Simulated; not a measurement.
# CaMn2P2: which magnetic order is lowest

Does CaMn2P2 prefer parallel or opposed moments?

Method: PBE; plane-wave spin-polarised DFT, collinear, PAW, self-consistent single point; PAW set soft_1.

### Step 1. Set-up

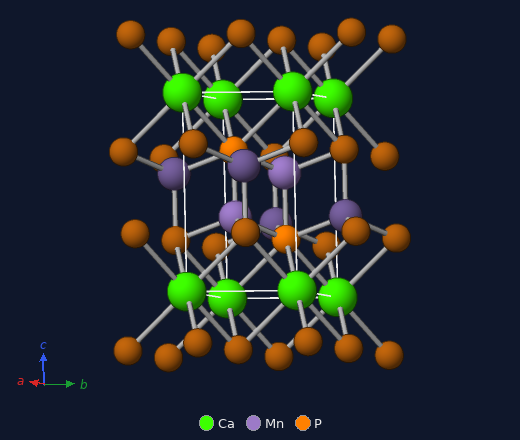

The starting structure, seen from a free direction (calcium green, manganese light purple, phosphorus orange). Some periodic images of atoms are drawn too.

### Step 2. Run 1 (ferro ++)

A self-consistent run from these starting moments shows which magnetic state they lead to.

All moments start parallel, the simplest order.

The input, input.yaml:

```yaml
crystal:
  lattice:
    - [3.7945547274, 0.0, 0.0]
    - [-1.8972773637, 3.28618079, 0.0]
    - [0.0, 0.0, 6.781744]
  atoms:
    - { symbol: Ca, position: [0.0, 0.0, 0.0] }
    - { symbol: Mn, position: [0.33333333, 0.66666667, 0.61665], spin: 3.5 }
    - { symbol: Mn, position: [0.66666667, 0.33333333, 0.38335], spin: 3.5 }
    - { symbol: P, position: [0.66666667, 0.33333333, 0.718005] }
    - { symbol: P, position: [0.33333333, 0.66666667, 0.281995] }
magnetization:
  spin_polarized: true
kpoints:
  mp_grid: { grid: [10, 10, 6] }
hamiltonian:
  xc: pbe
  pseudopotentials: { kind: paw, paw: { folder: soft_1 } }
scf:
  occupations: { method: fermi_dirac, width: 0.05 }
  lower_state_search: "off"
checkpoint:
  write: ground.run
  compress: false
  write_wavefunctions: false
  write_every: 100000
```

Run with:

```console
> dft run input.yaml --threads 4 --pin off --max-ram 8192MiB --backend cpu --events-out ev --progress --plain --runs-dir out
```

Numbers of over 12 decimals in the logs are rounded to 6 here.

What it wrote:

```text
Engine: dft, aarch64-unknown-linux-gnu
Pseudopotentials: kind: paw
Pseudopotential: Ca, paw, valence charge 10, recommended cutoff 420 eV (normal), soft_1/Ca.paw
Pseudopotential: Mn, paw, valence charge 15, recommended cutoff 420 eV (normal), soft_1/Mn.paw
Pseudopotential: P, paw, valence charge 5, recommended cutoff 420 eV (normal), soft_1/P.paw
Functional definition: PBE
  parameter kappa = 0.804
  parameter beta = 0.066725
  exchange = pbe_x(kappa = kappa, mu = beta*pi^2/3)
  correlation = pbe_c(beta = beta)
Crystal: 5 atoms, lattice volume = 84.566 Å³
Basis set: ecut = 420 eV, 1643 PW (Γ)
Bands: 35, of which v1, the nominal top of the filled ones, is band 25 counted from 1 (24 counted from 0)
Symmetry: 12 space group operations
Space group: P-3m1 (ITA 164), of the structure as read, at distance tolerance 4.4e-5 Å
Magnetic group: BNS 164.85 (UNI 1315), of the structure as read, at distance tolerance 4.4e-5 Å
k-points: 72 of 600
Non-local potential: Ca, projectors of the file, l = 0: 3, l = 1: 2, l = 2: 2
Non-local potential: Mn, projectors of the file, l = 0: 3, l = 1: 2, l = 2: 3, l = 3: 1
Non-local potential: P, projectors of the file, l = 0: 2, l = 1: 2, l = 2: 1
PAW form: soft (Blöchl's): semilocal exchange-correlation on the pseudo side does not see the compensation charge
PAW one-centre angular grid: Ca, 110 points (default); XC on 64 Gauss nodes
PAW one-centre angular grid: Mn, 590 points (default); XC on 64 Gauss nodes
PAW one-centre angular grid: P, 110 points (default); XC on 64 Gauss nodes
Initial density: superposition of atomic densities (chi_scale 0.1, normalization cell, long waves kept (reshape's long-wave potential 0.13 eV rms))
Starting moments: Σ|m| = 7 μB on 2 of 5 sites
Initial wavefunctions: pseudopotential atomic-orbital guess
Functional: x = pbe(κ = 0.804, μ = 0.219515), c = pbe(β = 0.066725)
SCF iter   1: F=—  HF=-11129.522594 eV  |F-HF|=—  |Δ(HF+E_count)|=         —  Δρ=4.16e-2 (↑4.16e-2 ↓4.15e-2)  dr2=2.74e0  dr2_m=1.04e0  M=5.060 μB ∫|m|=5.739 μB  β_m=0.30  ethr=3.10e-3  ⟨swp⟩=9.9  Hψ=27356  notcnv=0
preconditioner: auto → Kerker (q_TF=auto, 2.500 Å⁻¹)  [metal: Δε(μ)=0.009 eV  Ē_g=6.493 eV  σ=0.050 eV  W_gap=0.05  n_scr=22 (ndim 8)  ℏωp=20.6 eV  f_vac=0.000  D(μ)=3.93/eV (n_scr^D=36)]
spin=Collinear: Kerker preconditioning applied to the charge; magnetization (m = ρ↑ − ρ↓) channel mixes plain (no charge-response kernel on spin).
SCF iter   2: F=—  HF=-11129.275776 eV  |F-HF|=—  |Δ(HF+E_count)|=   2.47e-1  Δρ=4.41e-2 (↑3.44e-2 ↓4.41e-2)  dr2=1.30e0  dr2_m=1.03e0  M=5.020 μB ∫|m|=5.725 μB  β_m=0.30  ethr=3.10e-3  ⟨swp⟩=2.3  Hψ=7170  notcnv=0  defer=346
Mixer restart at iter 2: flushing history
spin-set hold released at iteration 2 (the charge has settled, or the pull on large starting moments outlasts its swing): the magnetisation degrees of freedom join the quasi-Newton model from the next iteration; the mixer history was flushed
SCF iter   3: F=—  HF=-11129.281272 eV  |F-HF|=—  |Δ(HF+E_count)|=   5.50e-3  Δρ=3.60e-2 (↑2.99e-2 ↓3.60e-2)  dr2=7.55e-1  dr2_m=7.48e-1  M=4.838 μB ∫|m|=5.538 μB  β_m=0.48  ethr=2.60e-3  ⟨swp⟩=2.1  Hψ=5705  notcnv=0  defer=348
SCF iter   4: F=—  HF=-11129.378546 eV  |F-HF|=—  |Δ(HF+E_count)|=   9.73e-2  Δρ=1.52e-2 (↑7.00e-3 ↓1.52e-2)  dr2=1.25e-1  dr2_m=8.70e-2  M=4.282 μB ∫|m|=4.934 μB  β_m=0.64  ethr=1.51e-3  ⟨swp⟩=3.6  Hψ=8390  notcnv=0  defer=352
SCF iter   5: F=—  HF=-11129.414260 eV  |F-HF|=—  |Δ(HF+E_count)|=   3.57e-2  Δρ=1.38e-2 (↑1.38e-2 ↓4.78e-3)  dr2=2.73e-1  dr2_m=1.76e-2  M=3.993 μB ∫|m|=4.566 μB  β_m=0.52  ethr=2.50e-4  ⟨swp⟩=3.8  Hψ=11261  notcnv=0  defer=366
SCF iter   6: F=—  HF=-11129.391550 eV  |F-HF|=—  |Δ(HF+E_count)|=   2.27e-2  Δρ=3.16e-3 (↑3.16e-3 ↓1.66e-3)  dr2=8.31e-3  dr2_m=2.29e-3  M=3.963 μB ∫|m|=4.525 μB  β_m=0.76  ethr=2.50e-4  ⟨swp⟩=2.3  Hψ=7176  notcnv=0  defer=370
SCF iter   7: F=—  HF=-11129.395247 eV  |F-HF|=—  |Δ(HF+E_count)|=   3.70e-3  Δρ=1.35e-3 (↑1.35e-3 ↓6.72e-4)  dr2=3.31e-3  dr2_m=1.84e-4  M=3.914 μB ∫|m|=4.444 μB  β_m=0.80  ethr=1.66e-5  ⟨swp⟩=2.1  Hψ=6602  notcnv=0  defer=370
SCF iter   8: F=—  HF=-11129.395270 eV  |F-HF|=—  |Δ(HF+E_count)|=   2.32e-5  Δρ=4.06e-4 (↑2.96e-4 ↓4.06e-4)  dr2=3.61e-4  dr2_m=9.01e-6  M=3.903 μB ∫|m|=4.430 μB  β_m=0.90  ethr=6.63e-6  ⟨swp⟩=2.0  Hψ=5780  notcnv=0  defer=370
SCF iter   9: F=—  HF=-11129.395296 eV  |F-HF|=—  |Δ(HF+E_count)|=   2.60e-5  Δρ=5.76e-5 (↑4.83e-5 ↓5.76e-5)  dr2=6.59e-6  dr2_m=5.53e-7  M=3.896 μB ∫|m|=4.421 μB  β_m=0.86  ethr=7.22e-7  ⟨swp⟩=2.0  Hψ=5860  notcnv=0  defer=370
SCF iter  10: F=—  HF=-11129.395298 eV  |F-HF|=—  |Δ(HF+E_count)|=   1.60e-6  Δρ=6.84e-5 (↑6.84e-5 ↓5.18e-5)  dr2=1.54e-5  dr2_m=1.10e-7  M=3.895 μB ∫|m|=4.420 μB  β_m=0.86  ethr=1.32e-8  ⟨swp⟩=2.6  Hψ=9414  notcnv=0  defer=370
SCF iter  11: F=—  HF=-11129.395297 eV  |F-HF|=—  |Δ(HF+E_count)|=   7.97e-7  Δρ=1.04e-5 (↑1.04e-5 ↓8.93e-6)  dr2=6.04e-7  dr2_m=2.49e-9  M=3.894 μB ∫|m|=4.420 μB  β_m=0.84  ethr=1.32e-8  ⟨swp⟩=2.0  Hψ=5543  notcnv=0  defer=370
SCF iter  12: F=-11129.395297 eV  HF=-11129.395297 eV  |F-HF|=6.88e-8  |Δ(HF+E_count)|=   8.20e-9  Δρ=4.38e-6 (↑4.38e-6 ↓3.53e-6)  dr2=9.10e-8  dr2_m=1.03e-9  M=3.894 μB ∫|m|=4.420 μB  ethr=2.00e-10  ⟨swp⟩=1.9  Hψ=11267  notcnv=0
SCF 1 converged in 12 iterations: F = -11129.395297 eV  dr2 = 9.10e-8
  greatest PAW one-centre occupation: 1.000 electrons in one spin orbital (limit 2), on the Mn atom at site 2 (counted from 0), in its partial waves of l = 1
SCF converged after 12 iterations
Magnetization: 3.8944 μB (26.9472 up, 23.0528 down)
Absolute magnetization: 4.4221 μB (∫|ρ↑−ρ↓|, with the PAW one-centre terms)
Spin contamination: 0.1340 ħ² per cell (⟨S²⟩ above its minimum at these occupations)
Per-site moments (μB) at R_I (Å): [(-0.00278543, 1.199580), (1.874327, 0.936187122057), (1.874327, 0.936187), (-0.078777, 0.936187), (-0.078777, 0.936187122057)]
Free energy (F): -11129.395297 eV
Harris-Foulkes:  -11129.395297 eV  (|F-HF|=6.88e-8)
Internal energy: -11129.369262 eV  (E = F + TS)
E sigma→0 (E₀):  -11129.382279 eV
Entropy (-TS):   -0.026035 eV (-5.207 meV/atom)
Fermi energy:    11.029237 eV
--- Per-component energies (eV) ---
  E_band       = -648.532935
  E_kinetic    = 1037.290397
  E_local      = -6638.710058  (includes V_loc(G=0)·N_el)
  E_nonlocal   = 1070.861966
  E_hartree    = 2617.871547
  E_xc         = -495.722403
  E_vxc        = -564.976230  (∫ρ·V_xc dr)
  E_paw        = -4636.924931  (= ΣΔE_a)
  E_vpaw       = -788.767515  (= ΣTr[D̂ρ^β])
  E_aug_tail   = 0.000196  (compensation charges beyond the density's cutoff)
  E_ewald      = -4084.035975
  E_smearing   = -0.026035  (= −TS)
  E_closure    = 0.000000  (closes the sum)
  Σ components = -11129.395297   (vs F -11129.395297, Δ=0.00e0)
```

Wall time 11 s (4 threads of Arm Neoverse N1, shared host); peak memory 0.56 GiB; 43 s of CPU time.

Site moment by atom:

| atom | site moment (μB) |
| --- | --- |
| Ca1 | 0.00 |
| Mn2 | 1.87 |
| Mn3 | 1.87 |
| P4 | -0.08 |
| P5 | -0.08 |

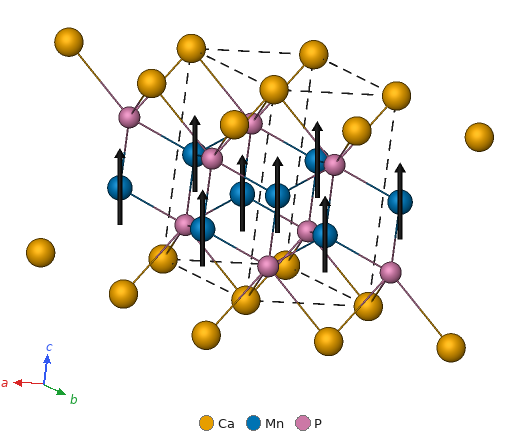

Site moment as arrows, the longest 1.87 μB. Up and down stand for the sign. Arrows give size and sign along the axis of quantisation, drawn up and down the page. Bonds to atoms that aren't drawn are left out. 2×2×1 cells are drawn. Some periodic images of atoms are drawn too.

The run ends ferromagnetic, with moments up to 1.87 μB.

### Step 3. Run 2 (antiferro +−)

Opposed moments come next; the k mesh has the same density, so that energies compare.

input.yaml, as its differences from that of step 2:

```diff
@@ -8,3 +8,3 @@
     - { symbol: Mn, position: [0.33333333, 0.66666667, 0.61665], spin: 3.5 }
-    - { symbol: Mn, position: [0.66666667, 0.33333333, 0.38335], spin: 3.5 }
+    - { symbol: Mn, position: [0.66666667, 0.33333333, 0.38335], spin: -3.5 }
     - { symbol: P, position: [0.66666667, 0.33333333, 0.718005] }
```

What it wrote:

```text
[...]
Crystal: 5 atoms, lattice volume = 84.566 Å³
Basis set: ecut = 420 eV, 1643 PW (Γ)
Bands: 35, of which v1, the nominal top of the filled ones, is band 25 counted from 1 (24 counted from 0)
Symmetry: 6 space group operations
[...]
k-points: 72 of 600 (time reversal used)
[...]
Starting moments: Σ|m| = 7 μB on 2 of 5 sites
Starting magnetic order: antiferromagnet; an inversion exchanges its spin sublattices: spin-degenerate at every k-point
[...]
SCF iter   1: F=—  HF=-11129.885442 eV  |F-HF|=—  |Δ(HF+E_count)|=         —  Δρ=2.69e-2 (↑2.69e-2 ↓2.69e-2)  dr2=2.77e0  dr2_m=2.65e-1  M=0.000 μB ∫|m|=6.386 μB  β_m=0.30  ethr=3.10e-3  ⟨swp⟩=8.4  Hψ=27310  notcnv=0  defer=30
[...]
SCF iter  18: F=-11129.400233 eV  HF=-11129.400233 eV  |F-HF|=2.86e-10  |Δ(HF+E_count)|=   1.14e-8  Δρ=3.30e-7 (↑3.30e-7 ↓2.83e-7)  dr2=3.29e-10  dr2_m=2.04e-11  M=-0.000 μB ∫|m|=5.597 μB  ethr=5.57e-11  ⟨swp⟩=2.1  Hψ=9158  notcnv=0
SCF 1 converged in 18 iterations: F = -11129.400233 eV  dr2 = 3.29e-10
[...]
SCF converged after 18 iterations
an eigenvalue changed by more than its tolerance at an iteration that met the thresholds in force, so the SCF went on 2 times, its first undamped step at iteration 15: the last check found none over its tolerance
Magnetization: -0.0000 μB (25.0000 up, 25.0000 down)
Absolute magnetization: 5.5991 μB (∫|ρ↑−ρ↓|, with the PAW one-centre terms)
[...]
Per-site moments (μB) at R_I (Å): [(-2.3991135327714744e-8, 1.199580), (2.359848, 0.936187122057), (-2.359855, 0.936187), (-0.023001, 0.936187), (0.023001, 0.936187122057)]
Free energy (F): -11129.400233 eV
[...]
Internal energy: -11129.363458 eV  (E = F + TS)
E sigma→0 (E₀):  -11129.381845 eV
Entropy (-TS):   -0.036776 eV (-7.355 meV/atom)
Fermi energy:    11.112938 eV
[...]
```

Elapsed: 30 s, on 4 threads; peak memory 0.56 GiB.

Site moment by atom:

| atom | site moment (μB) |
| --- | --- |
| Ca1 | 0.00 |
| Mn2 | 2.36 |
| Mn3 | -2.36 |
| P4 | -0.02 |
| P5 | 0.02 |

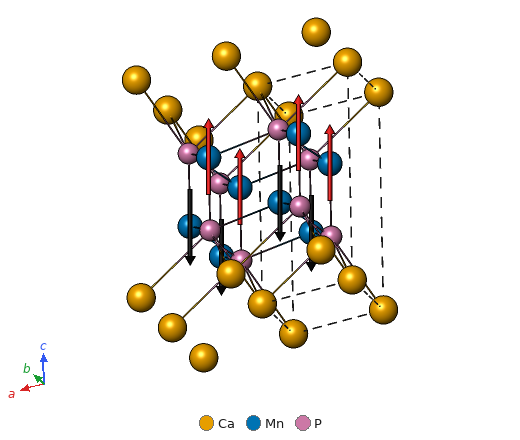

Site moment as arrows, the longest 2.36 μB. Up and down stand for the sign. Arrows give size and sign along the axis of quantisation, drawn up and down the page. The two directions have two colours. Bonds to atoms that aren't drawn are left out. 2×2×1 cells are drawn. Some periodic images of atoms are drawn too.

The run ends antiferromagnetic, with moments up to 2.36 μB, 0.987 meV an atom below the first run in free energy.

### Step 4. Run 3 (antiferro q=(0,1/2,0) +−−+)

Wavevectors q are in fractions of the reciprocal vectors of the first cell as typed.

This order needs a doubled cell of 10 atoms.

input.yaml, the sections that differ from step 3:

```yaml
crystal:
  lattice:
    - [3.7945547274, 0.0, 0.0]
    - [-3.7945547274, 6.57236158, 0.0]
    - [0.0, 0.0, 6.781744]
  atoms:
    - { symbol: Ca, position: [0.0, 0.0, 0.0] }
    - { symbol: Ca, position: [0.0, 0.5, 0.0] }
    - { symbol: Mn, position: [0.33333333, 0.333333335, 0.61665], spin: 3.5 }
    - { symbol: Mn, position: [0.33333333, 0.833333335, 0.61665], spin: -3.5 }
    - { symbol: Mn, position: [0.66666667, 0.166666665, 0.38335], spin: -3.5 }
    - { symbol: Mn, position: [0.66666667, 0.666666665, 0.38335], spin: 3.5 }
    - { symbol: P, position: [0.66666667, 0.166666665, 0.718005] }
    - { symbol: P, position: [0.66666667, 0.666666665, 0.718005] }
    - { symbol: P, position: [0.33333333, 0.333333335, 0.281995] }
    - { symbol: P, position: [0.33333333, 0.833333335, 0.281995] }
kpoints:
  mp_grid: { grid: [10, 5, 6] }
# magnetization, hamiltonian, scf, checkpoint: as in step 3
```

What it wrote:

```text
[...]
Crystal: 10 atoms, lattice volume = 169.131 Å³
Basis set: ecut = 420 eV, 3291 PW (Γ)
Bands: 69, of which v1, the nominal top of the filled ones, is band 50 counted from 1 (49 counted from 0)
Symmetry: 4 space group operations
[...]
k-points: 96 of 300
[...]
Starting moments: Σ|m| = 14 μB on 4 of 10 sites
[...]
Free energy (F): -22258.636558 eV
[...]
Internal energy: -22258.557009 eV  (E = F + TS)
E sigma→0 (E₀):  -22258.596783 eV
Entropy (-TS):   -0.079549 eV (-7.955 meV/atom)
Fermi energy:    11.067226 eV
[...]
[key lines of the parts left out:]
SCF converged after 14 iterations
Magnetization: 0.0000 μB (50.0000 up, 50.0000 down)
```

Elapsed: 41 s, on 4 threads; peak memory 1.4 GiB.

Site moment by atom:

| atom | site moment (μB) |
| --- | --- |
| Ca1 | 0.01 |
| Ca2 | -0.01 |
| Mn3 | 2.05 |
| Mn4 | -2.05 |
| Mn5 | -2.05 |
| Mn6 | 2.05 |
| P7 | 0.01 |
| P8 | -0.01 |
| P9 | -0.01 |
| P10 | 0.01 |

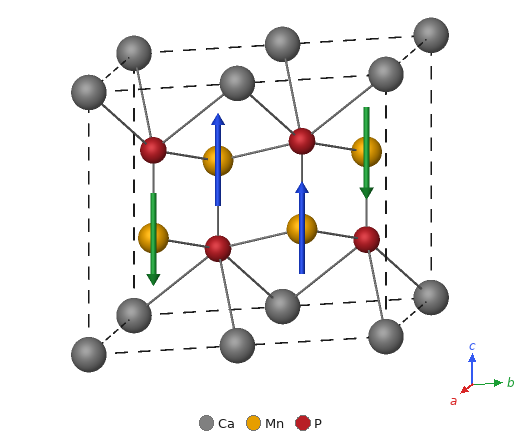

Site moment as arrows, the longest 2.05 μB. Up and down stand for the sign. Arrows give size and sign along the axis of quantisation, drawn up and down the page. The two directions have two colours. Bonds to atoms that aren't drawn are left out. Some periodic images of atoms are drawn too.

The run ends antiferromagnetic, with moments up to 2.05 μB, 15.4 meV an atom above the first run in free energy.

### Step 5. Run 4 (antiferro q=(0,0,1/2) +−−+)

A self-consistent run from these starting moments shows which magnetic state they lead to.

The cell is doubled to 10 atoms to hold this order.

This run holds the same structure in another cell (b 7.589 → 3.795 Å, c 6.782 → 13.563 Å).

input.yaml, the sections that differ from step 4:

```yaml
crystal:
  lattice:
    - [3.7945547274, 0.0, 0.0]
    - [-1.8972773637, 3.28618079, 0.0]
    - [0.0, 0.0, 13.563488]
  atoms:
    - { symbol: Ca, position: [0.0, 0.0, 0.0] }
    - { symbol: Ca, position: [0.0, 0.0, 0.5] }
    - { symbol: Mn, position: [0.33333333, 0.66666667, 0.308325], spin: 3.5 }
    - { symbol: Mn, position: [0.33333333, 0.66666667, 0.808325], spin: -3.5 }
    - { symbol: Mn, position: [0.66666667, 0.33333333, 0.191675], spin: -3.5 }
    - { symbol: Mn, position: [0.66666667, 0.33333333, 0.691675], spin: 3.5 }
    - { symbol: P, position: [0.66666667, 0.33333333, 0.3590025] }
    - { symbol: P, position: [0.66666667, 0.33333333, 0.8590025] }
    - { symbol: P, position: [0.33333333, 0.66666667, 0.1409975] }
    - { symbol: P, position: [0.33333333, 0.66666667, 0.6409975] }
kpoints:
  mp_grid: { grid: [10, 10, 3] }
# magnetization, hamiltonian, scf, checkpoint: as in step 4
```

What it wrote:

```text
[...]
Crystal: 10 atoms, lattice volume = 169.131 Å³
Basis set: ecut = 420 eV, 3321 PW (Γ)
Bands: 69, of which v1, the nominal top of the filled ones, is band 50 counted from 1 (49 counted from 0)
Symmetry: 12 space group operations
[...]
k-points: 36 of 300
[...]
Starting moments: Σ|m| = 14 μB on 4 of 10 sites
[...]
Free energy (F): -22258.757596 eV
[...]
Internal energy: -22258.685449 eV  (E = F + TS)
E sigma→0 (E₀):  -22258.721522 eV
Entropy (-TS):   -0.072147 eV (-7.215 meV/atom)
Fermi energy:    11.102891 eV
[...]
[key lines of the parts left out:]
SCF converged after 14 iterations
Magnetization: 0.0000 μB (50.0000 up, 50.0000 down)
```

It took 15 s on 4 threads; peak memory 0.88 GiB; 57 s of CPU time.

The run ends antiferromagnetic, with moments up to 2.33 μB, 3.30 meV an atom above the first run in free energy.

### Step 6. Ranking

Lowest of the starts tried; no proof of the ground state. Ranking, by row:

| typed order | final state | order kept | energy over the lowest (meV an atom) | energy (meV a magnetic atom) | largest moment (μB) | net moment (μB a cell) | atoms |
| --- | --- | --- | --- | --- | --- | --- | --- |
| antiferro +- | antiferromagnetic | yes | 0 | 0 | 2.36 | 0 | 5 |
| ferro ++ | ferromagnetic | yes | 0.987 | 2.468 | 1.874 | 3.894 | 5 |
| antiferro q=(0,0,1/2) +--+ | antiferromagnetic | yes | 4.287 | 10.72 | 2.326 | 0 | 10 |
| antiferro q=(0,1/2,0) +--+ | antiferromagnetic | yes | 16.39 | 40.98 | 2.048 | 0 | 10 |

### Step 7. Against a Heisenberg model

Couplings from a run on the lowest state (constrained moments), the nearest shells, then any above a tenth of the largest J:

| pair | distance (Å) | mean J (meV) | range within the shell (meV) |
| --- | --- | --- | --- |
| Mn–Mn | 2.70 | -7.66 | 0 |
| Mn–Mn | 3.79 | -6.32 | 0 |
| Mn–Mn | 4.66 | 7.98 | 0 |
| Mn–Mn | 5.64 | -1.39 | 0 |
| Mn–Mn | 6.01 | -1.03 | 0 |
| Mn–Mn | 6.57 | 2.05 | 0 |
| Mn–Mn | 6.78 | -0.528 | 0 |
| Mn–Mn | 6.80 | -1.15 | 0 |
| Mn–Mn | 8.65 | -1.22 | 0 |
| Mn–Mn | 8.90 | -1.70 | 0 |
| Mn–Mn | 9.68 | 0.944 | 0 |
| Mn–Mn | 11.07 | -1.42 | 0 |

With E = −Σ J e·e over ordered pairs, summed pair by pair out to 11.50 Å, the orders cost (meV a magnetic atom):

| typed order | self-consistent | from the couplings |
| --- | --- | --- |
| antiferro +- | 0.0 | 0.0 |
| ferro ++ | 2.5 | 33.3 |
| antiferro q=(0,0,1/2) +--+ | 10.7 | 9.8 |
| antiferro q=(0,1/2,0) +--+ | 41.0 | -53.5 |

### Step 8. Summary of results

```
lowest state found                : antiferromagnetic (typed antiferro +−)
largest site moment in that state : 2.36 μB
net moment a cell in that state   : 0 μB
next state                        : ferromagnetic, 2.47 meV a magnetic atom higher
```

**Reading.** Of the runs that finished, the antiferromagnetic state from the start «antiferro +−» lies lowest, with moments up to 2.36 μB, 2.5 meV a magnetic atom below the next, a ferromagnetic state. A coupling run on the lowest state with moments reads a negative rotation (-118 meV a cell at q = (0.20, 0.40, 0.17) of its cell, a point of a coarse mesh), so another order, collinear or not, may lie lower; for orders in the ranking the self-consistent energies outweigh this reading. The couplings rank the orders otherwise than the self-consistent runs; why was not tested. The smearing matters: by the energies extrapolated to zero width, «ferro ++» would come first. These are free energies at a smearing of 0.05 eV; extrapolated to zero width the step to the next state is -0.217 meV a magnetic atom.

To bear in mind: Only free energies at a smearing of 0.05 eV are compared; with states at the Fermi level the differences shift at zero width. Only 4 distinct end states were reached, which is no proof of the ground state: further patterns and wavevectors are not in the ranking. The cell is a computed entry of a database, at its computed volume; whether it is the phase that this substance takes at low temperature was not checked, so the results belong to this structure alone. The program's own search for lower states was off in the run that this rests on.

[Logs and program files are shortened in this print: banners, set-up blocks, solver, clock and traceback lines can be left out without a mark of their own.]

[Logs are printed without paths, hosts, clocks, repeated set-up lines and the standing remarks that a program may print on its own settings, such as how far it seeks lower states.]

[Hosts, paths, dates, database ids (printed as entryN), source tags and the programs' standing remarks are cut or masked in the printed files.]

[Where a cell is said to come from a database of computed structures, the database is the Materials Project.]
